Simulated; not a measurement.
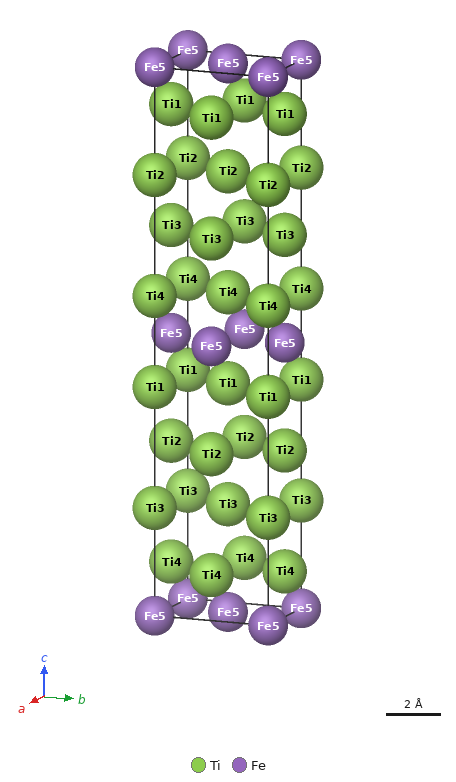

Fig. 1: The structure as given in the input (spheres-only view of the cell 4 times as large as that of the calculation, set on its symmetry axes, seen slightly off an axis; atoms are numbered from 1 in the order of the input).

## Single-point calculation, with input and output: Ti4Fe (part 1 of 2)

System: Ti4Fe (5 atoms in the cell).
Method: DFT PBE, scalar-relativistic, plane waves, PAW, spin-polarised.

The structure derives from a Materials Project entry. Figures and captions count atoms from 1; the log counts them from 0 in places.

Input
```yaml
crystal:
  lattice:
    - [0.0, 2.294965, 10.51207]
    - [1.643447, 0.0, 10.51207]
    - [1.643447, 2.294965, 0.0]
  atoms:
    - { symbol: Ti, position: [0.416978, 0.416978, 0.583022] }
    - { symbol: Ti, position: [0.803435, 0.803435, 0.196565] }
    - { symbol: Ti, position: [0.196565, 0.196565, 0.803435] }
    - { symbol: Ti, position: [0.583022, 0.583022, 0.416978] }
    - { symbol: Fe, position: [0.0, 0.0, 0.0], spin: 4.0 }
basis:
  ecutwfc: 420
kpoints:
  mp_grid: { grid: [6, 6, 6] }
hamiltonian:
  xc: pbe
scf:
  occupations: { method: gaussian, width: 0.1 }
output:
  forces: true
  stress: true
  eigenvalues: true
  populations: true
magnetization:
  spin_polarized: true
```

Machine: 1 thread of Arm Neoverse V2, 24 GiB of memory available, shared host.

Run as:
```bash
dft run input.yaml --threads 1 --pin off --max-ram 2560MiB --backend cpu --events-out ev --progress --plain --runs-dir out
```

Output
```
basis.fft_grid_basis auto: the FFT boxes are laid along the combinations [[1, -1, 0], [0, 1, 0], [0, 0, 1]] of the cell's own vectors, 2.823, 10.640 and 2.823 Å long. The dense box has 20×72×20 points. Along the cell's own vectors, as sized, it would have 72×72×20, 3.60 times as many. basis.fft_grid_basis: typed keeps the cell's own vectors: state it where this run's energies or levels are differenced outside the engine with another run's, or held beside a run that keeps those vectors.
Engine: dft, aarch64-unknown-linux-gnu
Pseudopotentials: kind: paw
Pseudopotential: Ti, paw, valence charge 12, recommended cutoff 420 eV (normal), Ti.paw
Pseudopotential: Fe, paw, valence charge 16, recommended cutoff 420 eV (normal), Fe.paw
Functional definition: PBE
  parameter kappa = 0.804
  parameter beta = 0.06672455060314922
  exchange = pbe_x(kappa = kappa, mu = beta*pi^2/3)
  correlation = pbe_c(beta = beta)
Crystal: 5 atoms, lattice volume = 79.296 Å³
Basis set: ecut = 420 eV, 1553 PW (Γ), FFT grids on a1−a2, a2, a3, exchange–correlation on 40×144×40 points (8 copies of the dense FFT grid, shifted against one another)
Bands: 41, of which v1, the nominal top of the filled ones, is band 32 counted from 1 (31 counted from 0)
Symmetry: 8 space group operations
Space group: Fmmm (ITA 69), of the structure as read, at distance tolerance 4.3e-5 Å
Magnetic group: BNS 69.521 (UNI 619), of the structure as read, at distance tolerance 4.3e-5 Å
k-points: 46 of 216
Non-local potential: Ti, projectors of the file, l = 0: 3, l = 1: 2, l = 2: 3, l = 3: 1
Non-local potential: Fe, projectors of the file, l = 0: 3, l = 1: 2, l = 2: 3, l = 3: 1
PAW form: soft (Blöchl's): semilocal exchange-correlation on the pseudo side does not see the compensation charge
PAW one-centre angular grid: Ti, 590 points (default); XC on 64 Gauss nodes
PAW one-centre angular grid: Fe, 590 points (default); XC on 64 Gauss nodes
Initial density: superposition of atomic densities (chi_scale 0.1, normalization cell)
Starting moments: Σ|m| = 4 μB on 1 of 5 sites
Initial wavefunctions: pseudopotential atomic-orbital guess
Functional: x = pbe(κ = 0.804, μ = 0.2195149727645171), c = pbe(β = 0.06672455060314922)
SCF iter   1: F=—  HF=-14480.555033 eV  |F-HF|=—  |Δ(HF+E_count)|=         —  Δρ=1.35e-1 (↑1.35e-1 ↓9.36e-2)  dr2=3.86e0  dr2_m=8.81e0  M=0.823 μB ∫|m|=1.740 μB  β_m=0.30  ethr=3.10e-3  ⟨swp⟩=4.5  Hψ=12168  notcnv=0
Mixer restart at iter 1: flushing history
preconditioner: auto → Kerker (q_TF=auto, 2.633 Å⁻¹)  [metal: Δε(μ)=0.008 eV  Ē_g=3.518 eV  σ=0.100 eV  W_gap=0.05  n_scr=24 (ndim 8)  ℏωp=20.4 eV  f_vac=0.000  D(μ)=8.14/eV (n_scr^D=98)]
spin=Collinear: Kerker preconditioning applied to the charge; magnetization (m = ρ↑ − ρ↓) channel mixes plain (no charge-response kernel on spin).
SCF iter   2: F=—  HF=-14478.901968 eV  |F-HF|=—  |Δ(HF+E_count)|=    1.65e0  Δρ=8.18e-2 (↑8.04e-2 ↓8.18e-2)  dr2=1.76e0  dr2_m=4.51e0  M=0.725 μB ∫|m|=1.722 μB  β_m=0.61  ethr=3.10e-3  ⟨swp⟩=2.0  Hψ=6098  notcnv=0  defer=243
SCF iter   3: F=—  HF=-14479.732033 eV  |F-HF|=—  |Δ(HF+E_count)|=   8.30e-1  Δρ=5.32e-2 (↑5.32e-2 ↓2.56e-2)  dr2=7.01e0  dr2_m=3.25e-1  M=0.388 μB ∫|m|=1.680 μB  β_m=0.52  ethr=2.76e-3  ⟨swp⟩=4.2  Hψ=8242  notcnv=0  defer=247
SCF iter   4: F=—  HF=-14479.184269 eV  |F-HF|=—  |Δ(HF+E_count)|=   5.48e-1  Δρ=1.75e-2 (↑1.75e-2 ↓1.71e-2)  dr2=1.05e0  dr2_m=1.39e-1  M=0.181 μB ∫|m|=1.504 μB  β_m=0.60  ethr=2.76e-3  ⟨swp⟩=2.9  Hψ=7913  notcnv=0  defer=219
SCF iter   5: F=—  HF=-14479.129049 eV  |F-HF|=—  |Δ(HF+E_count)|=   5.52e-2  Δρ=1.14e-2 (↑3.85e-3 ↓1.14e-2)  dr2=7.81e-1  dr2_m=1.48e-2  M=0.149 μB ∫|m|=1.479 μB  β_m=0.56  ethr=1.64e-3  ⟨swp⟩=2.6  Hψ=4734  notcnv=0  defer=220
SCF iter   6: F=—  HF=-14479.101846 eV  |F-HF|=—  |Δ(HF+E_count)|=   2.72e-2  Δρ=4.49e-3 (↑4.49e-3 ↓4.36e-3)  dr2=2.18e-1  dr2_m=5.96e-3  M=0.034 μB ∫|m|=1.375 μB  β_m=0.55  ethr=1.22e-3  ⟨swp⟩=2.0  Hψ=4932  notcnv=0  defer=223
SCF iter   7: F=—  HF=-14479.093424 eV  |F-HF|=—  |Δ(HF+E_count)|=   8.42e-3  Δρ=6.28e-3 (↑6.28e-3 ↓1.24e-3)  dr2=3.82e-2  dr2_m=6.95e-3  M=-0.064 μB ∫|m|=1.261 μB  β_m=0.77  ethr=3.41e-4  ⟨swp⟩=2.1  Hψ=4666  notcnv=0  defer=213
SCF iter   8: F=—  HF=-14479.112860 eV  |F-HF|=—  |Δ(HF+E_count)|=   1.94e-2  Δρ=4.48e-3 (↑4.48e-3 ↓2.56e-3)  dr2=2.38e-2  dr2_m=8.41e-3  M=-0.106 μB ∫|m|=1.128 μB  β_m=0.78  ethr=5.96e-5  ⟨swp⟩=2.0  Hψ=5296  notcnv=0  defer=214
SCF iter   9: F=—  HF=-14479.115610 eV  |F-HF|=—  |Δ(HF+E_count)|=   2.75e-3  Δρ=2.57e-3 (↑1.17e-3 ↓2.57e-3)  dr2=3.34e-3  dr2_m=2.45e-3  M=-0.152 μB ∫|m|=0.887 μB  β_m=0.79  ethr=3.72e-5  ⟨swp⟩=1.6  Hψ=4645  notcnv=0  defer=213
SCF iter  10: F=—  HF=-14479.117555 eV  |F-HF|=—  |Δ(HF+E_count)|=   1.94e-3  Δρ=1.33e-3 (↑1.33e-3 ↓7.71e-4)  dr2=2.44e-3  dr2_m=6.93e-4  M=-0.149 μB ∫|m|=0.595 μB  β_m=0.97  ethr=5.22e-6  ⟨swp⟩=2.1  Hψ=6696  notcnv=0  defer=204
SCF iter  11: F=—  HF=-14479.118403 eV  |F-HF|=—  |Δ(HF+E_count)|=   8.47e-4  Δρ=1.25e-3 (↑1.11e-3 ↓1.25e-3)  dr2=2.27e-4  dr2_m=9.64e-4  M=-0.102 μB ∫|m|=0.524 μB  β_m=0.28  ethr=3.82e-6  ⟨swp⟩=1.9  Hψ=4598  notcnv=0  defer=199
SCF iter  12: F=—  HF=-14479.118767 eV  |F-HF|=—  |Δ(HF+E_count)|=   3.65e-4  Δρ=8.25e-4 (↑5.34e-4 ↓8.25e-4)  dr2=2.34e-4  dr2_m=3.19e-4  M=-0.098 μB ∫|m|=0.436 μB  β_m=0.69  ethr=3.54e-7  ⟨swp⟩=2.2  Hψ=6732  notcnv=0  defer=199
SCF iter  13: F=—  HF=-14479.119575 eV  |F-HF|=—  |Δ(HF+E_count)|=   8.08e-4  Δρ=6.89e-4 (↑6.89e-4 ↓2.58e-4)  dr2=3.02e-4  dr2_m=1.13e-4  M=-0.055 μB ∫|m|=0.125 μB  β_m=0.85  ethr=3.54e-7  ⟨swp⟩=3.0  Hψ=7822  notcnv=0  defer=196
SCF iter  14: F=—  HF=-14479.119679 eV  |F-HF|=—  |Δ(HF+E_count)|=   1.04e-4  Δρ=4.29e-4 (↑4.29e-4 ↓1.78e-4)  dr2=3.45e-4  dr2_m=5.95e-5  M=-0.028 μB ∫|m|=0.084 μB  β_m=0.82  ethr=3.54e-7  ⟨swp⟩=2.0  Hψ=6681  notcnv=0  defer=194
SCF iter  15: F=—  HF=-14479.119693 eV  |F-HF|=—  |Δ(HF+E_count)|=   1.45e-5  Δρ=9.78e-5 (↑9.78e-5 ↓8.19e-5)  dr2=1.91e-5  dr2_m=5.01e-6  M=-0.024 μB ∫|m|=0.051 μB  β_m=0.91  ethr=3.54e-7  ⟨swp⟩=2.0  Hψ=4680  notcnv=0  defer=194
SCF iter  16: F=—  HF=-14479.119702 eV  |F-HF|=—  |Δ(HF+E_count)|=   8.44e-6  Δρ=9.65e-5 (↑9.65e-5 ↓9.29e-5)  dr2=4.65e-5  dr2_m=1.69e-6  M=-0.015 μB ∫|m|=0.020 μB  β_m=0.91  ethr=2.98e-8  ⟨swp⟩=2.0  Hψ=5850  notcnv=0  defer=194
SCF iter  17: F=—  HF=-14479.119706 eV  |F-HF|=—  |Δ(HF+E_count)|=   4.81e-6  Δρ=4.71e-5 (↑4.71e-5 ↓2.66e-5)  dr2=7.58e-6  dr2_m=5.95e-7  M=-0.007 μB ∫|m|=0.008 μB  β_m=0.96  ethr=2.98e-8  ⟨swp⟩=2.0  Hψ=4759  notcnv=0  defer=194
SCF iter  18: F=—  HF=-14479.119708 eV  |F-HF|=—  |Δ(HF+E_count)|=   1.17e-6  Δρ=3.99e-5 (↑2.50e-5 ↓3.99e-5)  dr2=8.00e-6  dr2_m=1.68e-7  M=-0.004 μB ∫|m|=0.004 μB  β_m=0.96  ethr=1.18e-8  ⟨swp⟩=1.5  Hψ=4002  notcnv=0  defer=194
SCF iter  19: F=—  HF=-14479.119708 eV  |F-HF|=—  |Δ(HF+E_count)|=   5.49e-7  Δρ=4.59e-5 (↑4.59e-5 ↓4.48e-5)  dr2=9.53e-6  dr2_m=7.97e-8  M=-0.003 μB ∫|m|=0.004 μB  β_m=0.64  ethr=1.18e-8  ⟨swp⟩=1.5  Hψ=3890  notcnv=0  defer=194
SCF iter  20: F=—  HF=-14479.119708 eV  |F-HF|=—  |Δ(HF+E_count)|=   8.27e-8  Δρ=1.44e-5 (↑1.44e-5 ↓1.03e-5)  dr2=8.49e-7  dr2_m=1.34e-8  M=-0.001 μB ∫|m|=0.002 μB  β_m=0.70  ethr=1.18e-8  ⟨swp⟩=2.0  Hψ=4339  notcnv=0  defer=194
SCF iter  21: F=—  HF=-14479.119708 eV  |F-HF|=—  |Δ(HF+E_count)|=   5.59e-9  Δρ=2.57e-6 (↑1.77e-6 ↓2.57e-6)  dr2=1.22e-8  dr2_m=1.47e-9  M=-0.000 μB ∫|m|=0.000 μB  β_m=0.85  ethr=1.33e-9  ⟨swp⟩=1.9  Hψ=4391  notcnv=0  defer=194
SCF iter  22: F=—  HF=-14479.119708 eV  |F-HF|=—  |Δ(HF+E_count)|=   4.45e-9  Δρ=8.31e-7 (↑6.52e-7 ↓8.31e-7)  dr2=2.00e-9  dr2_m=2.77e-10  M=-0.000 μB ∫|m|=0.000 μB  β_m=0.85  ethr=1.90e-11  ⟨swp⟩=2.0  Hψ=5580  notcnv=0  defer=194
SCF iter  23: F=-14479.119708 eV  HF=-14479.119708 eV  |F-HF|=3.03e-8  |Δ(HF+E_count)|=   1.61e-9  Δρ=2.47e-6 (↑2.16e-6 ↓2.47e-6)  dr2=3.13e-8  dr2_m=3.64e-11  M=-0.000 μB ∫|m|=0.000 μB  ethr=3.12e-12  ⟨swp⟩=7.2  Hψ=12717  notcnv=0
SCF 1 converged in 23 iterations: F = -14479.119708 eV  dr2 = 3.13e-8
  greatest PAW one-centre occupation: 1.000 electrons in one spin orbital (limit 2), on the Fe atom at site 4 (counted from 0), in its partial waves of l = 0
Starting moments: Σ|m| = 12 μB on 5 of 5 sites
```

The PBE single point behind this (5 atoms in its input) needed 87 s of wall time on one thread of Arm Neoverse V2. The machine was shared, and the program was a development build.
